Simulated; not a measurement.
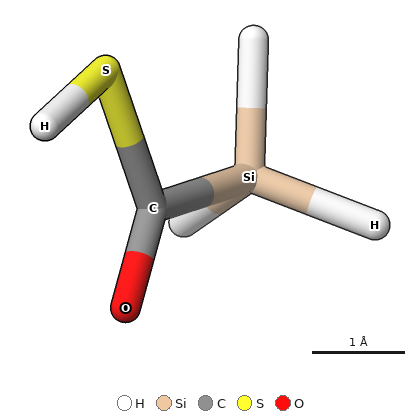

Figure 1. The structure as given in the input (stick view, seen at a tilt).

CH₄OSSi: geometry relaxation

CH₄OSSi, computed with RKS PBE0-D4/def2-TZVP.

Figures and captions count atoms from 1; the log counts them from 0 in places.

**Input file**
```yaml
crystal:
  periodic: [false, false, false]
  atoms:
    - {symbol: H, position_ang: [1.339399, 1.378852, 0.836618]}
    - {symbol: Si, position_ang: [0.682540, 0.991718, -0.427172]}
    - {symbol: C, position_ang: [-0.995560, 0.077340, -0.069151]}
    - {symbol: S, position_ang: [-2.386939, 0.978538, -0.706144]}
    - {symbol: O, position_ang: [-1.129745, -0.974607, 0.510657]}
    - {symbol: H, position_ang: [1.518316, 0.176366, -1.334090]}
    - {symbol: H, position_ang: [0.246050, 2.216454, -1.153920]}
    - {symbol: H, position_ang: [-3.307301, 0.088656, -0.286983]}
basis:
  gaussian: {orbitals: def2-TZVP}
hamiltonian: {xc: pbe0, dispersion: d4}
relax: {f_tol: 0.005, max_steps: 200}
```

Launched with:
```bash
dft run in.yaml --threads 8 --pin off --events-out ev --progress --plain --max-ram 19148MiB
```

**What the program printed**
```
Functional definition: PBE0
  name "PBE0"
  cite "Adamo & Barone, J. Chem. Phys. 110, 6158 (1999) doi:10.1063/1.478522"
  cite "Perdew, Burke & Ernzerhof, Phys. Rev. Lett. 77, 3865 (1996) doi:10.1103/PhysRevLett.77.3865"
  parent pbe
  parameter a = 0.25
  parameter kappa = 0.804
  parameter beta = 0.06672455060314922
  exchange = (1 - a)*pbe_x(kappa = kappa, mu = beta*pi^2/3) + a*exact_x
  correlation = pbe_c(beta = beta)
1046 factors; their error is unknown
mean field evaluation 1: about -21848.0822 eV, gradient 4.9e1 eV
mean field evaluation 2: about -21825.5065 eV, gradient 1.1e2 eV
mean field evaluation 4: about -21852.6520 eV, gradient 1.0e1 eV
mean field evaluation 8: about -21852.8736 eV, gradient 1.4e-1 eV
mean field evaluation 16: about -21852.9392 eV, gradient 1.0e-4 eV
mean field -21852.93924021 eV, -803.0807046236 hartree, gradient 2.1e-5 eV, S^2 0.000000; 0 other end points of the search recorded, 0 dependent functions left out
the calculation of the forces begins
reference -21852.93926975 eV, -803.0807057090 hartree; 24, 24 occupied and 136, 136 virtual orbitals, 1046 factors
relax step   1: F+E_penalty+E_count = -21853.09030498 eV  Δ(F+E_penalty+E_count) = +0.000e0 eV  max|allowed force component| = 6.369e-1 eV/Å  Δτ_max = 0.0000 Å  (28 SCF iters, accepted)
these checks for a lower state are left out or cut short: starts, cluster_reference, orbital_swaps, neighbouring_geometries, increment
1046 factors; their error is unknown
mean field -21852.97747246 eV, -803.0821096326 hartree, gradient 1.8e-5 eV, S^2 0.000000; 0 other end points of the search recorded, 0 dependent functions left out
the calculation of the forces begins
reference -21852.97750223 eV, -803.0821107266 hartree; 24, 24 occupied and 136, 136 virtual orbitals, 1046 factors
relax step   2: F+E_penalty+E_count = -21853.12845521 eV  Δ(F+E_penalty+E_count) = -3.815e-2 eV  max|allowed force component| = 2.582e-1 eV/Å  Δτ_max = 0.0818 Å  (31 SCF iters, accepted)
these checks for a lower state are left out or cut short: starts, cluster_reference, orbital_swaps, neighbouring_geometries, increment
1046 factors; their error is unknown
mean field evaluation 32: about -21852.9851 eV, gradient 1.8e-5 eV
mean field -21852.98512108 eV, -803.0823907142 hartree, gradient 1.8e-5 eV, S^2 0.000000; 0 other end points of the search recorded, 0 dependent functions left out
the calculation of the forces begins
reference -21852.98515104 eV, -803.0823918153 hartree; 24, 24 occupied and 136, 136 virtual orbitals, 1046 factors
relax step   3: F+E_penalty+E_count = -21853.13596822 eV  Δ(F+E_penalty+E_count) = -7.513e-3 eV  max|allowed force component| = 1.500e-1 eV/Å  Δτ_max = 0.0520 Å  (32 SCF iters, accepted)
these checks for a lower state are left out or cut short: starts, cluster_reference, orbital_swaps, neighbouring_geometries, increment
1046 factors; their error is unknown
mean field -21852.98882683 eV, -803.0825268982 hartree, gradient 1.7e-5 eV, S^2 0.000000; 0 other end points of the search recorded, 0 dependent functions left out
the calculation of the forces begins
reference -21852.98885690 eV, -803.0825280033 hartree; 24, 24 occupied and 136, 136 virtual orbitals, 1046 factors
relax step   4: F+E_penalty+E_count = -21853.13959936 eV  Δ(F+E_penalty+E_count) = -3.631e-3 eV  max|allowed force component| = 8.434e-2 eV/Å  Δτ_max = 0.0297 Å  (32 SCF iters, accepted)
these checks for a lower state are left out or cut short: starts, cluster_reference, orbital_swaps, neighbouring_geometries, increment
1046 factors; their error is unknown
mean field -21852.98941306 eV, -803.0825484415 hartree, gradient 1.7e-5 eV, S^2 0.000000; 0 other end points of the search recorded, 0 dependent functions left out
the calculation of the forces begins
reference -21852.98944317 eV, -803.0825495482 hartree; 24, 24 occupied and 136, 136 virtual orbitals, 1046 factors
relax step   5: F+E_penalty+E_count = -21853.13998477 eV  Δ(F+E_penalty+E_count) = -3.854e-4 eV  max|allowed force component| = 1.637e-1 eV/Å  Δτ_max = 0.0188 Å  (33 SCF iters, accepted)
these checks for a lower state are left out or cut short: starts, cluster_reference, orbital_swaps, neighbouring_geometries, increment
1046 factors; their error is unknown
mean field -21852.99025699 eV, -803.0825794558 hartree, gradient 1.7e-5 eV, S^2 0.000000; 0 other end points of the search recorded, 0 dependent functions left out
the calculation of the forces begins
reference -21852.99028713 eV, -803.0825805631 hartree; 24, 24 occupied and 136, 136 virtual orbitals, 1046 factors
relax step   6: F+E_penalty+E_count = -21853.14087020 eV  Δ(F+E_penalty+E_count) = -8.854e-4 eV  max|allowed force component| = 3.912e-2 eV/Å  Δτ_max = 0.0046 Å  (34 SCF iters, accepted)
these checks for a lower state are left out or cut short: starts, cluster_reference, orbital_swaps, neighbouring_geometries, increment
1046 factors; their error is unknown
mean field -21852.99043095 eV, -803.0825858483 hartree, gradient 1.7e-5 eV, S^2 0.000000; 0 other end points of the search recorded, 0 dependent functions left out
the calculation of the forces begins
reference -21852.99046109 eV, -803.0825869562 hartree; 24, 24 occupied and 136, 136 virtual orbitals, 1046 factors
relax step   7: F+E_penalty+E_count = -21853.14099395 eV  Δ(F+E_penalty+E_count) = -1.238e-4 eV  max|allowed force component| = 7.023e-3 eV/Å  Δτ_max = 0.0039 Å  (34 SCF iters, accepted)
these checks for a lower state are left out or cut short: starts, cluster_reference, orbital_swaps, neighbouring_geometries, increment
1046 factors; their error is unknown
mean field evaluation 64: about -21852.9904 eV, gradient 1.5e-4 eV
mean field -21852.99043487 eV, -803.0825859926 hartree, gradient 2.2e-5 eV, S^2 0.000000; 0 other end points of the search recorded, 0 dependent functions left out
the calculation of the forces begins
reference -21852.99046502 eV, -803.0825871005 hartree; 24, 24 occupied and 136, 136 virtual orbitals, 1046 factors
relax step   8: F+E_penalty+E_count = -21853.14099734 eV  Δ(F+E_penalty+E_count) = -3.383e-6 eV  max|allowed force component| = 7.382e-4 eV/Å  Δτ_max = 0.0015 Å  (23 SCF iters, accepted)
```

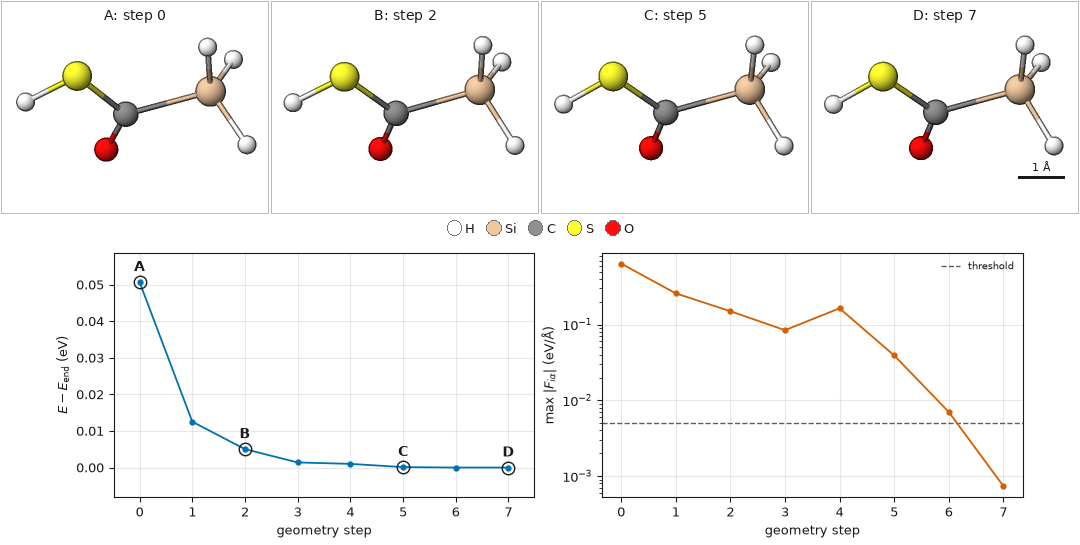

Figure 2. Frames of the relaxation (ball-and-stick view, seen at a tilt) above the curves, on which the letters mark them (the first geometry is step 0 here and step 1 in the log).

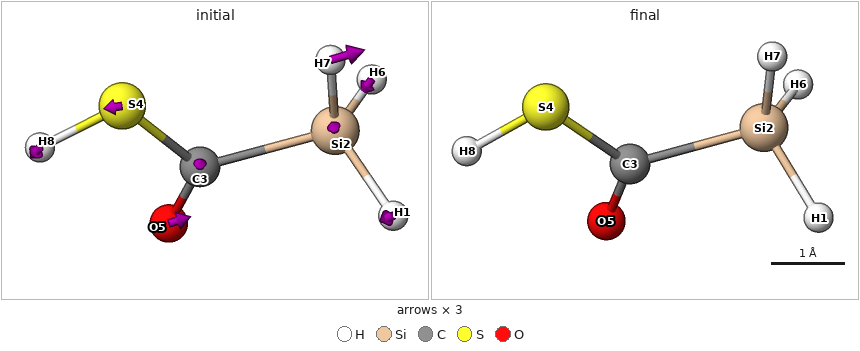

Figure 3. Before (left) and after (right) the relaxation, at one scale (ball-and-stick view, seen at a tilt). The pink arrows give the displacements, magnified 3 times. After 7 geometry steps the energy has fallen by 0.051 eV. Largest force component: 0.64 eV/Å at the start, 0.00074 eV/Å at the end. The atom that moves furthest after the best rigid fit is H7 (0.17 Å). By element the largest moves are H 0.17 Å, O 0.11 Å, S 0.09 Å, Si 0.06 Å, C 0.06 Å. Distances before and after: Si2–C3 1.944 → 1.927 Å, C3–S4 1.776 → 1.785 Å, C3–O5 1.209 → 1.201 Å, H1–Si2 1.476 → 1.482 Å. Among the angles that change: C3–Si2–H7 102.9° → 110.1°, Si2–C3–O5 126.4° → 121.5°, H1–Si2–H6 114.7° → 110.7°. (Atoms are counted from 1 in the order of the input.)

```
1046 factors; their error is unknown
mean field -21852.99043487 eV, -803.0825859926 hartree, gradient 2.2e-5 eV, S^2 0.000000; 1 other end points of the search recorded, 0 dependent functions left out
the calculation of the forces begins
reference -21852.99046502 eV, -803.0825871005 hartree; 24, 24 occupied and 136, 136 virtual orbitals, 1046 factors
Total energy: -21853.14102749 eV, -803.0881201692 hartree
Atom 0 at     1.295081     1.302208     0.848156 Å, force    -0.000522    -0.000023    -0.000074 eV/Å
Atom 1 at     0.651087     1.035634    -0.459506 Å, force     0.000687     0.000129    -0.000040 eV/Å
Atom 2 at    -1.008997     0.125446    -0.098773 Å, force     0.000738     0.000049     0.000018 eV/Å
Atom 3 at    -2.473891     0.954171    -0.694277 Å, force    -0.000084     0.000236    -0.000060 eV/Å
Atom 4 at    -1.034620    -0.923545     0.485995 Å, force    -0.000169     0.000465    -0.000356 eV/Å
Atom 5 at     1.481892     0.119317    -1.275568 Å, force    -0.000398     0.000045     0.000061 eV/Å
Atom 6 at     0.389342     2.301731    -1.187882 Å, force    -0.000180    -0.000611     0.000248 eV/Å
Atom 7 at    -3.333133     0.018356    -0.248329 Å, force    -0.000072    -0.000291     0.000203 eV/Å
Dipole moment:     0.022507     0.253450    -0.139891 e Å
```

**Trajectory as extended XYZ (Å, eV, eV/Å), 8 frames, from step=1 to step=8**
```
8
Properties=species:S:1:pos:R:3:forces:R:3 step=1 energy=-21853.09031
H     1.3394    1.3789    0.8366    0.0982  -0.1426   0.0920
Si    0.6825    0.9917   -0.4272   -0.5623   0.2457  -0.2741
C    -0.9956    0.0773   -0.0692    0.0319  -0.6369   0.3786
S    -2.3869    0.9785   -0.7061   -0.1592   0.1798  -0.1131
O    -1.1297   -0.9746    0.5107    0.3326   0.4921  -0.2471
H     1.5183    0.1764   -1.3341    0.0903  -0.1309   0.1246
H     0.2460    2.2165   -1.1539    0.1414  -0.0052   0.0402
H    -3.3073    0.0887   -0.2870    0.0271  -0.0020  -0.0011
8
Properties=species:S:1:pos:R:3:forces:R:3 step=2 energy=-21853.12845
H     1.3292    1.3260    0.8314   -0.0209   0.0001   0.0074
Si    0.6528    1.0244   -0.4525   -0.0429  -0.0539   0.0176
C    -1.0001    0.0897   -0.0725    0.0074  -0.1819   0.0759
S    -2.4154    0.9701   -0.7005   -0.1462   0.0345  -0.0277
O    -1.0898   -0.9609    0.5080    0.1938   0.2582  -0.1166
H     1.5076    0.1468   -1.2891   -0.0364   0.0068   0.0054
H     0.2976    2.2755   -1.1771    0.0611  -0.0750   0.0443
H    -3.3152    0.0616   -0.2779   -0.0158   0.0111  -0.0064
8
Properties=species:S:1:pos:R:3:forces:R:3 step=3 energy=-21853.13597
H     1.3131    1.3158    0.8385   -0.0054  -0.0035   0.0135
Si    0.6509    1.0301   -0.4556    0.0502  -0.0079   0.0188
C    -0.9970    0.1064   -0.0807   -0.0981  -0.1236   0.0147
S    -2.4395    0.9527   -0.6913   -0.1500   0.1281  -0.0746
O    -1.0413   -0.9444    0.4995    0.0803   0.0073   0.0227
H     1.4920    0.1340   -1.2835   -0.0110  -0.0120  -0.0016
H     0.3440    2.2855   -1.1808    0.0124   0.0303  -0.0160
H    -3.3555    0.0533   -0.2762    0.1217  -0.0187   0.0225
8
Properties=species:S:1:pos:R:3:forces:R:3 step=4 energy=-21853.13960
H     1.2979    1.3068    0.8460   -0.0123  -0.0059  -0.0118
Si    0.6486    1.0337   -0.4587    0.0517  -0.0441  -0.0017
C    -1.0032    0.1107   -0.0976    0.0063   0.0807   0.0726
S    -2.4558    0.9573   -0.6938   -0.0843  -0.0470  -0.0171
O    -1.0339   -0.9316    0.4976   -0.0127  -0.0350  -0.0328
H     1.4835    0.1251   -1.2799    0.0071   0.0109   0.0028
H     0.3685    2.2960   -1.1845    0.0001   0.0152  -0.0093
H    -3.3389    0.0355   -0.2593    0.0443   0.0253  -0.0028
8
Properties=species:S:1:pos:R:3:forces:R:3 step=5 energy=-21853.13999
H     1.2949    1.3029    0.8476    0.0026  -0.0030   0.0029
Si    0.6499    1.0344   -0.4589    0.0404   0.0266  -0.0109
C    -1.0058    0.1241   -0.0974   -0.1191  -0.1320   0.0639
S    -2.4741    0.9533   -0.6949    0.1637   0.1142  -0.0491
O    -1.0350   -0.9259    0.4889    0.0224   0.1367  -0.0751
H     1.4807    0.1206   -1.2774    0.0029  -0.0040   0.0013
H     0.3859    2.3007   -1.1867   -0.0045  -0.0064   0.0029
H    -3.3299    0.0232   -0.2514   -0.1085  -0.1320   0.0641
8
Properties=species:S:1:pos:R:3:forces:R:3 step=6 energy=-21853.14087
H     1.2960    1.3018    0.8482   -0.0005   0.0027  -0.0065
Si    0.6499    1.0355   -0.4588    0.0181  -0.0041   0.0088
C    -1.0082    0.1242   -0.0956    0.0080   0.0154  -0.0391
S    -2.4708    0.9547   -0.6977    0.0048  -0.0218   0.0253
O    -1.0336   -0.9255    0.4873   -0.0197   0.0027   0.0118
H     1.4805    0.1202   -1.2768   -0.0028   0.0028   0.0029
H     0.3846    2.3006   -1.1872    0.0005   0.0026   0.0015
H    -3.3317    0.0217   -0.2495   -0.0085  -0.0003  -0.0048
8
Properties=species:S:1:pos:R:3:forces:R:3 step=7 energy=-21853.14099
H     1.2959    1.3020    0.8480   -0.0004  -0.0001  -0.0002
Si    0.6513    1.0355   -0.4593   -0.0020  -0.0010   0.0004
C    -1.0087    0.1252   -0.0983   -0.0022   0.0070  -0.0043
S    -2.4736    0.9542   -0.6950    0.0055  -0.0037   0.0029
O    -1.0348   -0.9234    0.4869   -0.0017  -0.0030   0.0016
H     1.4817    0.1196   -1.2762    0.0000   0.0002   0.0001
H     0.3880    2.3015   -1.1872    0.0012   0.0011  -0.0006
H    -3.3331    0.0187   -0.2490   -0.0004  -0.0005   0.0002
8
Properties=species:S:1:pos:R:3:forces:R:3 step=8 energy=-21853.14100
H     1.2951    1.3022    0.8482   -0.0005   0.0000  -0.0001
Si    0.6511    1.0356   -0.4595    0.0007   0.0001   0.0000
C    -1.0090    0.1254   -0.0988    0.0007   0.0000   0.0000
S    -2.4739    0.9542   -0.6943   -0.0001   0.0002  -0.0001
O    -1.0346   -0.9235    0.4860   -0.0002   0.0005  -0.0004
H     1.4819    0.1193   -1.2756   -0.0004   0.0000   0.0001
H     0.3893    2.3017   -1.1879   -0.0002  -0.0006   0.0002
H    -3.3331    0.0184   -0.2483   -0.0001  -0.0003   0.0002
```

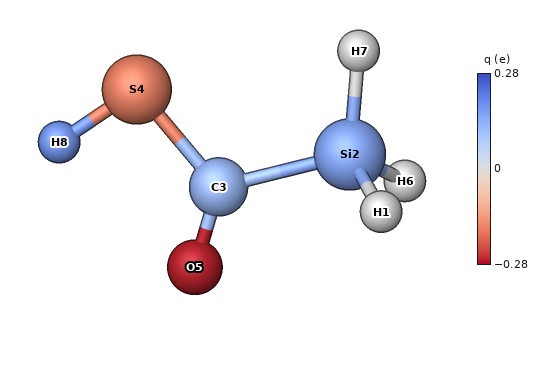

Figure 4. Mulliken charges, as the colour of each atom (ball-and-stick view, seen at a tilt; atoms are numbered from 1 in the order of the input; Mulliken charges depend strongly on the basis). By element: H 0.00 to +0.17, Si +0.15, C +0.11, S −0.17 and O −0.26 e.

**Results in brief**

| quantity | value |
| --- | --- |
| outcome | converged |
| total energy | −21853.1410 eV |
| mean-field energy | −21852.9905 eV |
| dispersion energy | −0.1506 eV |
| SCF solution under orbital rotations | stable |
| largest force (length of the vector) at the end | 0.001 eV/Å |
| dipole moment | 1.39 D |
| hardware | 8 threads of AMD EPYC, 31 GiB of memory available, shared host |
| wall time | 3.7 s (CPU time 23 s) |
| peak memory | 0.54 GiB |
